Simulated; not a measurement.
# La₂GdScCl₄O₄: single-point calculation (part 1 of 2)

The run: single-point calculation of La₂GdScCl₄O₄ (24 atoms in the cell). Method and program: DFT, PBE, plane waves, PAW, spin-polarised.

The structure derives from a Materials Project entry. Figures and captions count atoms from 1; the log counts them from 0 in places.

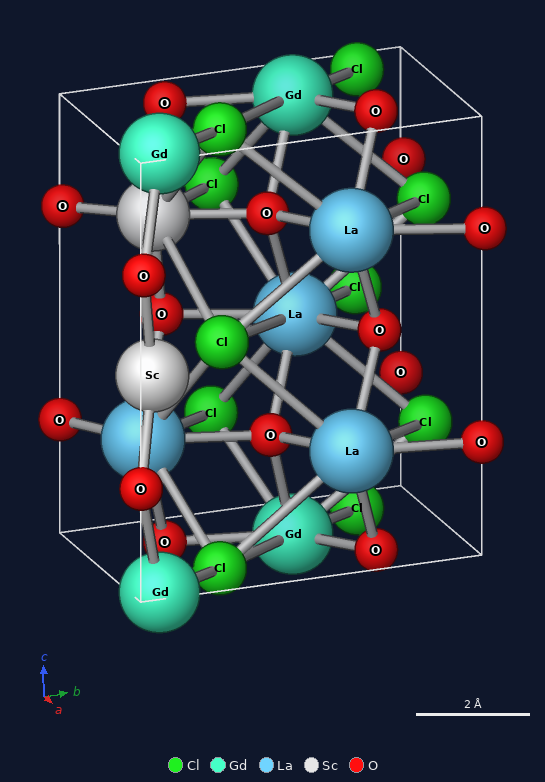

The input geometry (ball-and-stick view of the cell of the calculation, seen slightly off an axis). An atom can appear more than once, as a periodic image.

**Input file**
```yaml
crystal:
  lattice:
    - [3.9139786197, -0.0059522841, 7.2347029601]
    - [3.9863236504, -0.0091424391, -7.2729306055]
    - [-0.0150832696, 7.9022130538, 0.0016844223]
  atoms:
    - { symbol: Cl, position: [0.187730552, 0.8278525743, -0.0033159701] }
    - { symbol: Cl, position: [0.66666813, 0.3117135681, -0.0091549427] }
    - { symbol: Cl, position: [0.1894515049, 0.8209719131, 0.5014283133] }
    - { symbol: Cl, position: [0.6678639883, 0.3174978294, 0.505726975] }
    - { symbol: Cl, position: [0.5862993683, 0.9290480331, 0.7542273679] }
    - { symbol: Cl, position: [0.0655925297, 0.4304559268, 0.7584330046] }
    - { symbol: Cl, position: [0.578965838, 0.935296319, 0.2442456172] }
    - { symbol: Cl, position: [0.0655062957, 0.428472645, 0.2382840554] }
    - { symbol: Gd, position: [0.4179724711, 0.5839031972, 0.0005503482], spin: 7.47 }
    - { symbol: Gd, position: [0.9136880555, 0.075756245, 0.0003419459], spin: 7.47 }
    - { symbol: La, position: [0.4077421452, 0.593641948, 0.4988191133] }
    - { symbol: Sc, position: [0.9402020119, 0.0483163595, 0.5017445989] }
    - { symbol: Sc, position: [0.3058244411, 0.2020564119, 0.7516319856] }
    - { symbol: La, position: [0.8403407958, 0.6561974725, 0.7517908072] }
    - { symbol: La, position: [0.3413744449, 0.1634284374, 0.2490233311] }
    - { symbol: La, position: [0.8400113266, 0.6564357033, 0.2484845961] }
    - { symbol: O, position: [0.751972715, 0.7499682463, -0.000618688] }
    - { symbol: O, position: [0.2435961222, 0.2508115906, -0.0094751121] }
    - { symbol: O, position: [0.7616704937, 0.7571453839, 0.5015404982] }
    - { symbol: O, position: [0.2361791831, 0.2430393715, 0.5098615178] }
    - { symbol: O, position: [1.0093031931, 0.0072984997, 0.7448830801] }
    - { symbol: O, position: [0.4867920231, 0.4938648134, 0.7517283082] }
    - { symbol: O, position: [0.495309763, 0.5008669119, 0.2474962034] }
    - { symbol: O, position: [1.0005964385, 0.0015012824, 0.2577782698] }
basis:
  ecutwfc: 420
  ecutrho_ratio: 12
kpoints:
  mp_grid: { grid: [2, 2, 2] }
hamiltonian:
  xc: pbe
scf:
  occupations: { method: gaussian, width: 0.02 }
  lower_state_search: "off"
output:
  forces: true
  eigenvalues: true
  stress: true
magnetization:
  spin_polarized: true
```

Machine: 8 threads of Arm Neoverse V2, 24 GiB of memory available, shared host.

Launched with:
```bash
dft run input.yaml --threads 8 --pin off --max-ram 14336MiB --backend cpu --events-out ev --progress --plain --runs-dir out
```

**What the program printed**
```
Engine: dft, aarch64-unknown-linux-gnu
Pseudopotentials: kind: paw
Pseudopotential: Cl, paw, valence charge 7, recommended cutoff 420 eV (normal), Cl.paw
Pseudopotential: Gd, paw, valence charge 18, recommended cutoff 420 eV (normal), Gd.paw
Pseudopotential: La, paw, valence charge 11, recommended cutoff 420 eV (normal), La.paw
Pseudopotential: Sc, paw, valence charge 11, recommended cutoff 420 eV (normal), Sc.paw
Pseudopotential: O, paw, valence charge 6, recommended cutoff 420 eV (normal), O.paw
Functional definition: PBE
  parameter kappa = 0.804
  parameter beta = 0.06672455060314922
  exchange = pbe_x(kappa = kappa, mu = beta*pi^2/3)
  correlation = pbe_c(beta = beta)
Crystal: 24 atoms, lattice volume = 452.842 Å³
Basis set: ecut = 420 eV, 8855 PW (Γ), exchange–correlation on 192×200×192 points (8 copies of the dense FFT grid, shifted against one another)
Bands: 135, of which v1, the nominal top of the filled ones, is band 103 counted from 1 (102 counted from 0)
Symmetry: 1 space group operations
Space group: P1 (ITA 1), of the structure as read, at distance tolerance 7.7e-5 Å
Magnetic group: BNS 1.1 (UNI 1), of the structure as read, at distance tolerance 7.7e-5 Å
k-points: 8
Non-local potential: Cl, projectors of the file, l = 0: 2, l = 1: 2, l = 2: 2
Non-local potential: Gd, projectors of the file, l = 0: 3, l = 1: 2, l = 2: 2, l = 3: 3
Non-local potential: La, projectors of the file, l = 0: 3, l = 1: 2, l = 2: 2, l = 3: 3
Non-local potential: Sc, projectors of the file, l = 0: 3, l = 1: 2, l = 2: 3, l = 3: 1
Non-local potential: O, projectors of the file, l = 0: 2, l = 1: 2, l = 2: 1
PAW form: soft (Blöchl's): semilocal exchange-correlation on the pseudo side does not see the compensation charge
PAW one-centre angular grid: Cl, 110 points (default); XC on 64 Gauss nodes
PAW one-centre angular grid: Gd, 590 points (default); XC on 64 Gauss nodes
PAW one-centre angular grid: La, 590 points (default); XC on 64 Gauss nodes
PAW one-centre angular grid: Sc, 590 points (default); XC on 64 Gauss nodes
PAW one-centre angular grid: O, 110 points (default); XC on 64 Gauss nodes
Initial density: superposition of atomic densities (chi_scale 0.1, normalization cell, long waves kept (reshape's long-wave potential 0.11 eV rms))
Starting moments: Σ|m| = 14.94 μB on 2 of 24 sites
Initial wavefunctions: pseudopotential atomic-orbital guess
Functional: x = pbe(κ = 0.804, μ = 0.2195149727645171), c = pbe(β = 0.06672455060314922)
SCF iter   1: F=—  HF=-61217.072350 eV  |F-HF|=—  |Δ(HF+E_count)|=         —  Δρ=3.35e-1 (↑1.12e-1 ↓3.35e-1)  dr2=1.39e3  dr2_m=6.27e1  M=1.609 μB ∫|m|=2.224 μB  β_m=0.02  ethr=3.10e-3  ⟨swp⟩=5.7  Hψ=7899  notcnv=0
Mixer restart at iter 1: flushing history
preconditioner: auto → Kerker (q_TF=auto, 2.393 Å⁻¹)  [metal: Δε(μ)=0.007 eV  Ē_g=9.411 eV  σ=0.020 eV  W_gap=0.18  n_scr=96 (ndim 8)  ℏωp=22.9 eV  f_vac=0.000  D(μ)=26.16/eV (n_scr^D=248)]
spin=Collinear: Kerker preconditioning applied to the charge; magnetization (m = ρ↑ − ρ↓) channel mixes plain (no charge-response kernel on spin).
SCF iter   2: F=—  HF=-61188.082629 eV  |F-HF|=—  |Δ(HF+E_count)|=    2.90e1  Δρ=3.17e-1 (↑1.06e-1 ↓3.17e-1)  dr2=1.27e3  dr2_m=5.67e1  M=1.708 μB ∫|m|=2.303 μB  β_m=0.02  ethr=3.10e-3  ⟨swp⟩=2.6  Hψ=4160  notcnv=0  defer=75
Mixer restart at iter 2: flushing history
SCF iter   3: F=—  HF=-61170.471280 eV  |F-HF|=—  |Δ(HF+E_count)|=    1.76e1  Δρ=9.37e-2 (↑8.99e-2 ↓9.37e-2)  dr2=6.19e1  dr2_m=3.13e1  M=14.000 μB ∫|m|=14.157 μB  β_m=0.20  ethr=3.10e-3  ⟨swp⟩=3.7  Hψ=3910  notcnv=0  defer=375
Mixer restart at iter 3: flushing history
SCF iter   4: F=—  HF=-61169.146596 eV  |F-HF|=—  |Δ(HF+E_count)|=    1.32e0  Δρ=8.14e-2 (↑7.42e-2 ↓8.14e-2)  dr2=4.92e1  dr2_m=2.23e1  M=14.000 μB ∫|m|=14.127 μB  β_m=0.33  ethr=3.10e-3  ⟨swp⟩=2.1  Hψ=3488  notcnv=0  defer=276
Mixer restart at iter 4: flushing history
SCF iter   5: F=—  HF=-61166.916718 eV  |F-HF|=—  |Δ(HF+E_count)|=    2.23e0  Δρ=6.08e-2 (↑5.35e-2 ↓6.08e-2)  dr2=3.89e1  dr2_m=1.14e1  M=14.000 μB ∫|m|=14.083 μB  β_m=0.39  ethr=3.10e-3  ⟨swp⟩=2.1  Hψ=3737  notcnv=0  defer=276
Mixer restart at iter 5: flushing history
SCF iter   6: F=—  HF=-61164.888484 eV  |F-HF|=—  |Δ(HF+E_count)|=    2.03e0  Δρ=4.37e-2 (↑3.69e-2 ↓4.37e-2)  dr2=3.08e1  dr2_m=5.14e0  M=14.000 μB ∫|m|=14.042 μB  β_m=0.52  ethr=3.10e-3  ⟨swp⟩=2.6  Hψ=3546  notcnv=0  defer=244
Mixer restart at iter 6: flushing history
SCF iter   7: F=—  HF=-61163.440424 eV  |F-HF|=—  |Δ(HF+E_count)|=    1.45e0  Δρ=2.87e-2 (↑2.33e-2 ↓2.87e-2)  dr2=2.36e1  dr2_m=1.64e0  M=14.000 μB ∫|m|=14.021 μB  β_m=0.72  ethr=3.10e-3  ⟨swp⟩=2.1  Hψ=2186  notcnv=0  defer=244
Mixer restart at iter 7: flushing history
SCF iter   8: F=—  HF=-61163.356701 eV  |F-HF|=—  |Δ(HF+E_count)|=   8.37e-2  Δρ=1.72e-2 (↑1.49e-2 ↓1.72e-2)  dr2=1.71e1  dr2_m=2.69e-1  M=14.000 μB ∫|m|=14.012 μB  β_m=0.30  ethr=3.10e-3  ⟨swp⟩=2.4  Hψ=2806  notcnv=0  defer=237
Mixer restart at iter 8: flushing history
spin-set hold released at iteration 8 (site moments contracting): the magnetisation degrees of freedom join the quasi-Newton model from the next iteration; the mixer history was flushed
SCF iter   9: F=—  HF=-61165.235922 eV  |F-HF|=—  |Δ(HF+E_count)|=    1.88e0  Δρ=1.39e-2 (↑1.19e-2 ↓1.39e-2)  dr2=1.16e1  dr2_m=1.89e-1  M=14.000 μB ∫|m|=14.022 μB  β_m=0.65  ethr=3.10e-3  ⟨swp⟩=2.7  Hψ=2977  notcnv=0  defer=237
SCF iter  10: F=—  HF=-61165.747029 eV  |F-HF|=—  |Δ(HF+E_count)|=   5.11e-1  Δρ=4.94e-3 (↑4.94e-3 ↓4.33e-3)  dr2=2.63e0  dr2_m=7.16e-3  M=14.000 μB ∫|m|=14.062 μB  β_m=0.75  ethr=3.10e-3  ⟨swp⟩=4.2  Hψ=4196  notcnv=0  defer=337
SCF iter  11: F=—  HF=-61165.433884 eV  |F-HF|=—  |Δ(HF+E_count)|=   3.13e-1  Δρ=3.37e-3 (↑3.37e-3 ↓3.37e-3)  dr2=1.43e0  dr2_m=6.30e-4  M=14.000 μB ∫|m|=14.040 μB  β_m=0.88  ethr=1.27e-3  ⟨swp⟩=3.2  Hψ=2204  notcnv=0  defer=345
SCF iter  12: F=—  HF=-61165.151789 eV  |F-HF|=—  |Δ(HF+E_count)|=   2.82e-1  Δρ=4.28e-3 (↑4.09e-3 ↓4.28e-3)  dr2=4.15e-1  dr2_m=2.34e-4  M=14.000 μB ∫|m|=14.056 μB  β_m=0.73  ethr=6.92e-4  ⟨swp⟩=4.9  Hψ=3746  notcnv=0  defer=347
SCF iter  13: F=—  HF=-61165.038054 eV  |F-HF|=—  |Δ(HF+E_count)|=   1.14e-1  Δρ=1.13e-3 (↑1.09e-3 ↓1.13e-3)  dr2=4.30e-2  dr2_m=9.83e-5  M=14.000 μB ∫|m|=14.039 μB  β_m=0.86  ethr=2.01e-4  ⟨swp⟩=4.2  Hψ=3914  notcnv=0  defer=347
SCF iter  14: F=—  HF=-61165.038975 eV  |F-HF|=—  |Δ(HF+E_count)|=   9.21e-4  Δρ=5.44e-4 (↑5.44e-4 ↓4.95e-4)  dr2=6.35e-3  dr2_m=1.17e-5  M=14.000 μB ∫|m|=14.043 μB  β_m=0.80  ethr=2.09e-5  ⟨swp⟩=4.2  Hψ=4003  notcnv=0  defer=347
SCF iter  15: F=—  HF=-61165.038847 eV  |F-HF|=—  |Δ(HF+E_count)|=   1.28e-4  Δρ=2.39e-4 (↑2.39e-4 ↓2.31e-4)  dr2=1.87e-3  dr2_m=1.07e-5  M=14.000 μB ∫|m|=14.041 μB  β_m=0.88  ethr=3.08e-6  ⟨swp⟩=2.7  Hψ=3504  notcnv=0  defer=347
SCF iter  16: F=—  HF=-61165.038949 eV  |F-HF|=—  |Δ(HF+E_count)|=   1.02e-4  Δρ=1.32e-4 (↑1.32e-4 ↓1.31e-4)  dr2=6.21e-4  dr2_m=2.11e-6  M=14.000 μB ∫|m|=14.043 μB  β_m=0.92  ethr=9.07e-7  ⟨swp⟩=2.2  Hψ=3642  notcnv=0  defer=346
SCF iter  17: F=—  HF=-61165.039016 eV  |F-HF|=—  |Δ(HF+E_count)|=   6.67e-5  Δρ=1.19e-4 (↑1.15e-4 ↓1.19e-4)  dr2=3.08e-4  dr2_m=1.12e-6  M=14.000 μB ∫|m|=14.043 μB  β_m=0.76  ethr=3.01e-7  ⟨swp⟩=2.0  Hψ=3142  notcnv=0  defer=346
SCF iter  18: F=—  HF=-61165.038967 eV  |F-HF|=—  |Δ(HF+E_count)|=   4.86e-5  Δρ=3.01e-5 (↑2.60e-5 ↓3.01e-5)  dr2=5.40e-5  dr2_m=2.21e-7  M=14.000 μB ∫|m|=14.043 μB  β_m=0.88  ethr=1.50e-7  ⟨swp⟩=2.0  Hψ=3197  notcnv=0  defer=346
SCF iter  19: F=—  HF=-61165.039097 eV  |F-HF|=—  |Δ(HF+E_count)|=   1.30e-4  Δρ=1.45e-5 (↑1.45e-5 ↓1.41e-5)  dr2=1.69e-5  dr2_m=8.00e-9  M=14.000 μB ∫|m|=14.043 μB  β_m=0.94  ethr=2.62e-8  ⟨swp⟩=2.4  Hψ=3460  notcnv=0  defer=346
SCF iter  20: F=—  HF=-61165.039095 eV  |F-HF|=—  |Δ(HF+E_count)|=   2.02e-6  Δρ=1.47e-5 (↑1.47e-5 ↓1.43e-5)  dr2=6.34e-6  dr2_m=1.05e-8  M=14.000 μB ∫|m|=14.043 μB  β_m=0.78  ethr=8.20e-9  ⟨swp⟩=2.0  Hψ=3430  notcnv=0  defer=346
SCF iter  21: F=—  HF=-61165.039093 eV  |F-HF|=—  |Δ(HF+E_count)|=   1.72e-6  Δρ=5.90e-6 (↑5.90e-6 ↓5.75e-6)  dr2=1.83e-6  dr2_m=6.30e-9  M=14.000 μB ∫|m|=14.043 μB  β_m=0.76  ethr=3.08e-9  ⟨swp⟩=2.0  Hψ=3429  notcnv=0  defer=346
SCF iter  22: F=—  HF=-61165.039093 eV  |F-HF|=—  |Δ(HF+E_count)|=   2.50e-7  Δρ=3.02e-6 (↑2.98e-6 ↓3.02e-6)  dr2=6.54e-7  dr2_m=6.82e-10  M=14.000 μB ∫|m|=14.043 μB  β_m=0.88  ethr=8.86e-10  ⟨swp⟩=2.0  Hψ=2835  notcnv=0  defer=346
SCF iter  23: F=—  HF=-61165.039093 eV  |F-HF|=—  |Δ(HF+E_count)|=   1.86e-9  Δρ=3.72e-6 (↑3.52e-6 ↓3.72e-6)  dr2=3.36e-7  dr2_m=1.11e-10  M=14.000 μB ∫|m|=14.043 μB  β_m=0.75  ethr=3.17e-10  ⟨swp⟩=2.0  Hψ=2976  notcnv=0  defer=346
SCF iter  24: F=—  HF=-61165.039093 eV  |F-HF|=—  |Δ(HF+E_count)|=   4.67e-8  Δρ=1.55e-6 (↑1.55e-6 ↓1.48e-6)  dr2=1.20e-7  dr2_m=5.53e-11  M=14.000 μB ∫|m|=14.043 μB  β_m=0.70  ethr=1.63e-10  ⟨swp⟩=2.0  Hψ=3160  notcnv=0  defer=346
SCF iter  25: F=-61165.039093 eV  HF=-61165.039093 eV  |F-HF|=1.12e-8  |Δ(HF+E_count)|=   2.24e-8  Δρ=5.91e-7 (↑5.91e-7 ↓5.44e-7)  dr2=1.65e-8  dr2_m=6.84e-11  M=14.000 μB ∫|m|=14.043 μB  ethr=4.85e-11  ⟨swp⟩=17.1  Hψ=13590  notcnv=0
SCF 1 converged in 25 iterations: F = -61165.039093 eV  dr2 = 1.65e-8
  greatest PAW one-centre occupation: 0.999 electrons in one spin orbital (limit 2), on the Gd atom at site 8 (counted from 0), in its partial waves of l = 0
```

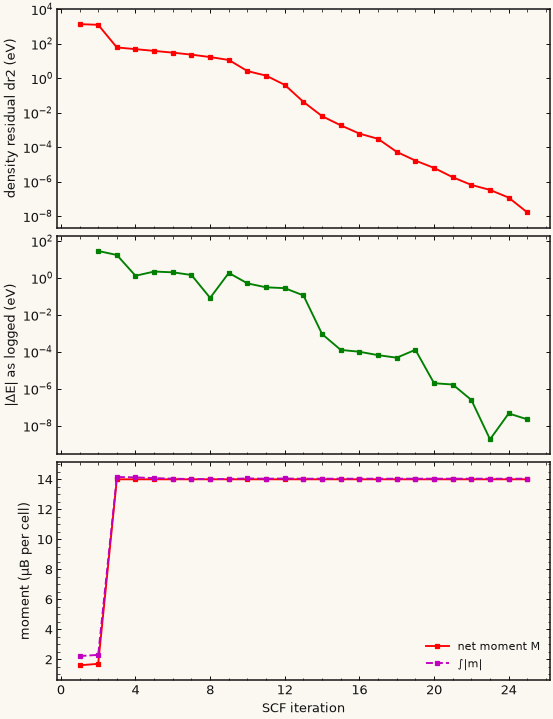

Convergence of the self-consistent field: density residual dr2, size of the energy change and magnetic moment against the SCF iteration. The residual falls at every step. The net moment goes from 1.6 to 14.0 μB per cell.

```
SCF converged after 25 iterations
Magnetization: 14.0000 μB (110.0000 up, 96.0000 down)
Absolute magnetization: 14.0449 μB (∫|ρ↑−ρ↓|, with the PAW one-centre terms)
Spin contamination: 0.0149 ħ² per cell (⟨S²⟩ above its minimum at these occupations)
Per-site moments (μB) at R_I (Å): [(-1.711042037682891e-5, 1.2694570591283558), (0.0002767266814773724, 1.2572995353196796), (0.00035648094718881615, 1.290510318046825), (0.00038975767856659117, 1.2517841544997848), (0.0007886215291975951, 1.232935260132781), (0.0005832035807112735, 1.2815419446236382), (0.0005321428502100814, 1.2509823542600482), (0.0001482460517294253, 1.2759102827052875), (6.785434961540486, 0.9374523439727053), (6.787815717358276, 0.9379222859396285), (0.00046989530890532467, 0.9808428907257063), (0.0004761664121349425, 0.8393103514037263), (0.0002604107057056234, 0.8417170284530233), (0.000696000477184288, 0.9737077405160444), (0.00068300783243878, 0.9745522252513299), (0.0007247496809776014, 0.9773103225243409), (0.008103875363807474, 0.9379222859396285), (0.006029174016754951, 0.8467086141092349), (0.0008396263775306051, 0.8393103514037263), (0.0011104714725727594, 0.852585164869731), (0.0032834556238636745, 0.8538833700185618), (0.0035479083492993835, 0.8417170284530233), (0.004482301624847217, 0.9374523439727053), (0.0029005309358929683, 0.8576658212573517)]
Free energy (F): -61165.039093 eV
Harris-Foulkes:  -61165.039093 eV  (|F-HF|=1.12e-8)
Internal energy: -61165.039093 eV  (E = F + TS)
E sigma→0 (E₀):  -61165.039093 eV
Fermi energy:    8.652314 eV
```

The run behind this (24 atoms in its input) took 22 s of wall time on 8 threads of Arm Neoverse V2. The machine was shared with other jobs. The program was a development build.
